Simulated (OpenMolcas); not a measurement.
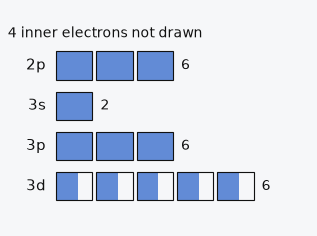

The outer shells of the leading configuration of the lowest level: a box for each of the 2l + 1 orbitals, shaded by the share of the shell that is filled, with the electron count at the right.

## Multiconfigurational calculation for Fe²⁺ (part 1 of 2)

System: Fe²⁺, among 8 point charges of −1.6 e at 1.67 Å, cube (Oh), whose field is part of the energies.
Method: state-averaged CASSCF, active space 6 electrons in the shell 3d, basis ANO-RCC-VDZP, DKH2 scalar Hamiltonian, spin-orbit coupling by RASSI with atomic mean-field integrals (OpenMolcas).

**Input file**
```
&GATEWAY
Coord
1

Fe 0.0 0.0 0.0
Basis=ANO-RCC-VDZP
Group=XYZ
NoMove
AngMom=0.0 0.0 0.0
AMFI
XField
4 Angstrom 0
0.964175 0.964175 0.964175 -1.600000
0.964175 0.964175 -0.964175 -1.600000
0.964175 -0.964175 0.964175 -1.600000
0.964175 -0.964175 -0.964175 -1.600000
&SEWARD
&RASSCF
FileOrb=start.orb
Symmetry=1
Spin=5
nActEl=6 0 0
Inactive=3 6
Ras2=5 0
CIRoot=5 5 1
SDav=5
CIMx=300
Iter=120 100
PrWF=0.3
OrbListing=Nothing
MaxOrb=0
SupSym
1
10 4 5 6 7 8 11 12 13 14 15
0
>>> COPY $Project.JobIph JOB001
&RASSCF
FileOrb=start.orb
Symmetry=1
Spin=3
nActEl=6 0 0
Inactive=3 6
Ras2=5 0
CIRoot=45 45 1
SDav=45
CIMx=300
Iter=120 100
PrWF=0.3
OrbListing=Nothing
MaxOrb=0
SupSym
1
10 4 5 6 7 8 11 12 13 14 15
0
>>> COPY $Project.JobIph JOB002
&RASSCF
FileOrb=start.orb
Symmetry=1
Spin=1
nActEl=6 0 0
Inactive=3 6
Ras2=5 0
CIRoot=50 50 1
SDav=50
CIMx=300
Iter=120 100
PrWF=0.3
OrbListing=Nothing
MaxOrb=0
SupSym
1
10 4 5 6 7 8 11 12 13 14 15
0
>>> COPY $Project.JobIph JOB003
&RASSI
NrOfJobIphs=3 5 45 50
1 2 3 4 5
1 2 3 4 5 6 7 8 9 10 11 12 13 14 15 16 17 18 19 20 21 22 23 24 25 26 27
28 29 30 31 32 33 34 35 36 37 38 39 40 41 42 43 44 45
1 2 3 4 5 6 7 8 9 10 11 12 13 14 15 16 17 18 19 20 21 22 23 24 25 26 27
28 29 30 31 32 33 34 35 36 37 38 39 40 41 42 43 44 45 46 47 48 49 50
IphNames
JOB001
JOB002
JOB003
EJob
SpinOrbit
DIPRint=1.0
SOCoupling=1000.0
Subsets=2
Property=9
'ANGMOM' 1 'ANGMOM' 2 'ANGMOM' 3 'MLTPL  1' 1 'MLTPL  1' 2 'MLTPL  1' 3
'AMFI' 1 'AMFI' 2 'AMFI' 3
SOProperty=3
'ANGMOM' 1 'ANGMOM' 2 'ANGMOM' 3
```

The file start.orb holds starting orbitals from an earlier step. A driver script formed the levels outside the program, from RASSI's spin-orbit matrix and the active-space energies, averaged over the components of each term or state.

Run as:
```bash
OMP_NUM_THREADS=1 MOLCAS_MEM=1689 MOLCAS_PROJECT=a pymolcas a.inp > a.log  # once for each step of the input, in one work folder
```

**Output (extracts)**
```
--- SEWARD ---
Basis set label: FE.ANO-RCC...5S4P2D1F.

      Electronic valence basis set:
      ------------------
      Associated Effective Charge  26.000000 au
      Associated Actual Charge     26.000000 au
      Nuclear Model: Point charge

      Shell  nPrim  nBasis  Cartesian Spherical Contaminant
         s      21       5        X
         p      15       4        X
         d      10       2                 X
         f       6       1                 X
                  Relativistic Douglas-Kroll-Hess integrals:
                    - DKH order of Hamiltonian: 2
                    - DKH order of Properties : 0
                  Atomic mean-field integrals
--- RASSCF ---
Wave function specifications:
      -----------------------------

      Number of closed shell electrons          18
      Number of electrons in active shells       6
      Max number of holes in RAS1 space          0
      Max nr of electrons in RAS3 space          0
      Number of inactive orbitals                9
      Number of active orbitals                  5
      Number of secondary orbitals              20
      Spin quantum number                      2.0
      State symmetry                             1
Orbital specifications:
      -----------------------

      Symmetry species                           1   2
                                                ag  au
      Frozen orbitals                            0   0
      Inactive orbitals                          3   6
      Active orbitals                            5   0
      RAS1 orbitals                              0   0
      RAS2 orbitals                              5   0
      RAS3 orbitals                              0   0
      Secondary orbitals                         7  13
      Deleted orbitals                           0   0
      Number of basis functions                 15  19
      Number of CSFs                             5
      Number of root(s) required                 5
      Iter CI   SX   CI       RASSCF       Energy    max ROT     max BLB   max BLB  Level Ln srch  Step   QN
          iter iter root      energy       change     param      element    value   shift minimum  type update
 Nr of preliminary CI iterations:   1
      Total energies have been shifted. Add                -1000.00 au
        1   1    7    0  -278.63996964    0.00E+00  -9.18E-02    7  14 1  1.39E-01*  0.00   0.00    SX    NO
        2   1    7    0  -278.65215827   -1.22E-02*  8.80E-02    5  11 2  1.43E-01*  0.00   0.00    SX    NO
        3   1    7    0  -278.64990452    2.25E-03* -7.21E-02    6  12 2 -1.47E-01*  0.00   0.00    SX    NO
        4   1    7    0  -278.65175373   -1.85E-03*  7.80E-02    6  12 2  1.47E-01*  0.00   0.00    SX    NO
        5   1    7    0  -278.64844318    3.31E-03* -2.52E-02    6  12 2 -1.52E-01*  0.00   0.48    LS   YES
        6   1    6    0  -278.66847435   -2.00E-02* -2.67E-02    6  12 2 -5.42E-02*  0.00   1.59    SX   YES
        7   1    6    0  -278.66959394   -1.12E-03*  2.29E-02    6  12 2  4.73E-02*  0.00   0.55    SX   YES
        8   1    6    0  -278.67003717   -4.43E-04* -2.01E-02    6  12 2 -4.04E-02*  0.00   0.53    SX   YES
        9   1    6    0  -278.67041649   -3.79E-04*  1.81E-02    6  12 2  3.63E-02*  0.00   0.53    SX   YES
       10   1    6    0  -278.67059633   -1.80E-04* -1.67E-02    6  12 2 -3.30E-02*  0.00   0.52    SX   YES
        ...
       34   1    6    0  -278.67138948    4.88E-08* -6.37E-03    6  12 2 -1.72E-02*  0.00   0.50    SX   YES
       35   1    5    0  -278.67163445   -2.45E-04*  1.84E-03    6  12 2  7.09E-03*  0.00   0.71    QN   YES
       36   1    4    0  -278.67168302   -4.86E-05* -6.32E-06    6  12 2  1.79E-05   0.00   1.00    QN   YES
       37   1    3    0  -278.67168302   -5.77E-10  -9.29E-07    6  12 2  4.49E-06   0.00   1.15    QN   YES
      Convergence after 37 iterations
       38   1    3    0  -278.67168302   -1.30E-11  -9.29E-07    6  12 2  1.30E-07   0.00   1.15    QN   YES
      Natural orbitals and occupation numbers for root  1
      sym 1:   1.000000   1.000000   1.000000   1.000000   2.000000
      Natural orbitals and occupation numbers for root  2
      sym 1:   1.000000   1.000000   2.000000   1.000000   1.000000
      Natural orbitals and occupation numbers for root  3
      sym 1:   2.000000   1.000000   1.000000   1.000000   1.000000
::    RASSCF root number  1 Total energy:  -1278.70230083
::    RASSCF root number  2 Total energy:  -1278.70230083
::    RASSCF root number  3 Total energy:  -1278.65127114
::    RASSCF root number  4 Total energy:  -1278.65127114
::    RASSCF root number  5 Total energy:  -1278.65127114
--- RASSCF ---
Wave function specifications:
      -----------------------------

      Number of closed shell electrons          18
      Number of electrons in active shells       6
      Max number of holes in RAS1 space          0
      Max nr of electrons in RAS3 space          0
      Number of inactive orbitals                9
      Number of active orbitals                  5
      Number of secondary orbitals              20
      Spin quantum number                      1.0
      State symmetry                             1
Orbital specifications:
      -----------------------

      Symmetry species                           1   2
                                                ag  au
      Frozen orbitals                            0   0
      Inactive orbitals                          3   6
      Active orbitals                            5   0
      RAS1 orbitals                              0   0
      RAS2 orbitals                              5   0
      RAS3 orbitals                              0   0
      Secondary orbitals                         7  13
      Deleted orbitals                           0   0
      Number of basis functions                 15  19
      Number of CSFs                            45
      Number of root(s) required                45
      Iter CI   SX   CI       RASSCF       Energy    max ROT     max BLB   max BLB  Level Ln srch  Step   QN
          iter iter root      energy       change     param      element    value   shift minimum  type update
 Nr of preliminary CI iterations:   1
      Total energies have been shifted. Add                -1000.00 au
        1   1    4    0  -278.51985743    0.00E+00   1.49E-02    5  12 1 -2.09E-02*  0.00   0.00    SX    NO
        2   1    6    0  -278.52010076   -2.43E-04* -1.09E-02    6  10 2 -2.87E-02*  0.00   0.00    SX    NO
        3   1    6    0  -278.52001979    8.10E-05*  1.27E-02    6  10 2  2.65E-02*  0.00   0.00    SX    NO
        4   1    6    0  -278.51988284    1.37E-04* -1.35E-02    6  10 2 -2.94E-02*  0.00   0.00    SX    NO
        5   1    6    0  -278.51976448    1.18E-04*  9.73E-03    6  10 2  3.15E-02*  0.00   0.48    SX   YES
        6   1    6    0  -278.52059012   -8.26E-04* -2.67E-03    6  10 2 -1.22E-02*  0.00   0.72    QN   YES
        7   1    4    0  -278.52074048   -1.50E-04* -7.92E-05    6  10 2 -2.56E-04*  0.00   1.03    QN   YES
        8   1    3    0  -278.52074059   -1.09E-07*  1.41E-06    6  10 2  1.24E-05   0.00   1.00    QN   YES
        9   1    3    0  -278.52074059   -8.03E-11  -4.28E-07    6  10 2  1.96E-06   0.00   1.21    QN   YES
      Convergence after  9 iterations
       10   1    3    0  -278.52074059   -2.96E-12  -4.28E-07    5  12 1 -3.12E-08   0.00   1.21    QN   YES
      Natural orbitals and occupation numbers for root  1
      sym 1:   0.135378   1.007730   1.899332   0.994743   1.962817
      Natural orbitals and occupation numbers for root  2
      sym 1:   0.126734   1.009169   1.958001   0.994702   1.911394
      Natural orbitals and occupation numbers for root  3
      sym 1:   0.128126   1.961086   0.988580   1.015257   1.906952
::    RASSCF root number  1 Total energy:  -1278.62399254
::    RASSCF root number  2 Total energy:  -1278.62399254
::    RASSCF root number  3 Total energy:  -1278.62399254
::    RASSCF root number  4 Total energy:  -1278.59853940
::    RASSCF root number  5 Total energy:  -1278.59853940
::    RASSCF root number  6 Total energy:  -1278.58793103
::    RASSCF root number  7 Total energy:  -1278.58793103
::    RASSCF root number  8 Total energy:  -1278.58793103
::    RASSCF root number  9 Total energy:  -1278.58488729
::    RASSCF root number 10 Total energy:  -1278.58488729
::    RASSCF root number 11 Total energy:  -1278.58488729
::    RASSCF root number 12 Total energy:  -1278.57634046
::    RASSCF root number 13 Total energy:  -1278.57254978
::    RASSCF root number 14 Total energy:  -1278.55902993
::    RASSCF root number 15 Total energy:  -1278.55902993
::    RASSCF root number 16 Total energy:  -1278.55365760
::    RASSCF root number 17 Total energy:  -1278.55365760
::    RASSCF root number 18 Total energy:  -1278.55365760
::    RASSCF root number 19 Total energy:  -1278.54840997
::    RASSCF root number 20 Total energy:  -1278.54840997
::    RASSCF root number 21 Total energy:  -1278.54840997
::    RASSCF root number 22 Total energy:  -1278.54598439
::    RASSCF root number 23 Total energy:  -1278.54598439
::    RASSCF root number 24 Total energy:  -1278.54598439
::    RASSCF root number 25 Total energy:  -1278.52341853
::    RASSCF root number 26 Total energy:  -1278.52341853
::    RASSCF root number 27 Total energy:  -1278.52341853
::    RASSCF root number 28 Total energy:  -1278.51204140
::    RASSCF root number 29 Total energy:  -1278.51204140
::    RASSCF root number 30 Total energy:  -1278.51204140
--- RASSCF ---
Wave function specifications:
      -----------------------------

      Number of closed shell electrons          18
      Number of electrons in active shells       6
      Max number of holes in RAS1 space          0
      Max nr of electrons in RAS3 space          0
      Number of inactive orbitals                9
      Number of active orbitals                  5
      Number of secondary orbitals              20
      Spin quantum number                      0.0
      State symmetry                             1
Orbital specifications:
      -----------------------

      Symmetry species                           1   2
                                                ag  au
      Frozen orbitals                            0   0
      Inactive orbitals                          3   6
      Active orbitals                            5   0
      RAS1 orbitals                              0   0
      RAS2 orbitals                              5   0
      RAS3 orbitals                              0   0
      Secondary orbitals                         7  13
      Deleted orbitals                           0   0
      Number of basis functions                 15  19
      Number of CSFs                            50
      Number of root(s) required                50
      Iter CI   SX   CI       RASSCF       Energy    max ROT     max BLB   max BLB  Level Ln srch  Step   QN
          iter iter root      energy       change     param      element    value   shift minimum  type update
 Nr of preliminary CI iterations:   1
      Total energies have been shifted. Add                -1000.00 au
        1   1    4    0  -278.44570849    0.00E+00   6.47E-03    4  11 1 -9.15E-03*  0.00   0.00    SX    NO
        2   1    6    0  -278.44576786   -5.94E-05* -4.87E-03    4  12 2 -1.32E-02*  0.00   0.00    SX    NO
        3   1    6    0  -278.44574373    2.41E-05*  5.53E-03    4  12 2  1.23E-02*  0.00   0.00    SX    NO
        4   1    6    0  -278.44570864    3.51E-05*  5.93E-03    4  12 2 -1.37E-02*  0.00   0.00    SX    NO
        5   1    6    0  -278.44567224    3.64E-05* -4.41E-03    4  12 2  1.48E-02*  0.00   0.48    SX   YES
        6   1    6    0  -278.44587971   -2.07E-04* -1.30E-03    4  12 2 -6.28E-03*  0.00   0.70    QN   YES
        7   1    4    0  -278.44592613   -4.64E-05*  2.11E-05    4  12 2 -7.35E-05   0.00   1.01    QN   YES
        8   1    3    0  -278.44592614   -9.83E-09  -4.56E-07    4  12 2  2.89E-06   0.00   1.00    QN   YES
      Convergence after  8 iterations
        9   1    3    0  -278.44592614   -5.46E-12  -4.56E-07    4  12 2  4.83E-07   0.00   1.00    QN   YES
      Natural orbitals and occupation numbers for root  1
      sym 1:   0.233158   0.655836   1.937148   1.280605   1.893253
      Natural orbitals and occupation numbers for root  2
      sym 1:   1.883421   0.908902   0.198394   1.094514   1.914769
      Natural orbitals and occupation numbers for root  3
      sym 1:   1.152371   1.952223   0.844521   0.167835   1.883051
::    RASSCF root number  1 Total energy:  -1278.56976937
::    RASSCF root number  2 Total energy:  -1278.56976937
::    RASSCF root number  3 Total energy:  -1278.56976937
::    RASSCF root number  4 Total energy:  -1278.56643903
::    RASSCF root number  5 Total energy:  -1278.56643903
::    RASSCF root number  6 Total energy:  -1278.54639042
::    RASSCF root number  7 Total energy:  -1278.54458259
::    RASSCF root number  8 Total energy:  -1278.54252232
::    RASSCF root number  9 Total energy:  -1278.54252232
::    RASSCF root number 10 Total energy:  -1278.54252232
::    RASSCF root number 11 Total energy:  -1278.53466692
::    RASSCF root number 12 Total energy:  -1278.53466692
::    RASSCF root number 13 Total energy:  -1278.53466692
::    RASSCF root number 14 Total energy:  -1278.51318224
::    RASSCF root number 15 Total energy:  -1278.51318224
::    RASSCF root number 16 Total energy:  -1278.50613086
::    RASSCF root number 17 Total energy:  -1278.50613086
::    RASSCF root number 18 Total energy:  -1278.50613086
::    RASSCF root number 19 Total energy:  -1278.49559581
::    RASSCF root number 20 Total energy:  -1278.49559581
::    RASSCF root number 21 Total energy:  -1278.49213136
::    RASSCF root number 22 Total energy:  -1278.47254957
::    RASSCF root number 23 Total energy:  -1278.47254957
::    RASSCF root number 24 Total energy:  -1278.47254957
::    RASSCF root number 25 Total energy:  -1278.46481317
::    RASSCF root number 26 Total energy:  -1278.46481317
::    RASSCF root number 27 Total energy:  -1278.46481317
::    RASSCF root number 28 Total energy:  -1278.44866087
::    RASSCF root number 29 Total energy:  -1278.44866087
::    RASSCF root number 30 Total energy:  -1278.44866087
```

(Continued in part 2.) Outcome of the run: converged.

Timing: the OpenMolcas run behind this took 25 s of wall time on one thread of Arm Neoverse V1. The host was shared with other jobs, which can slow a run.
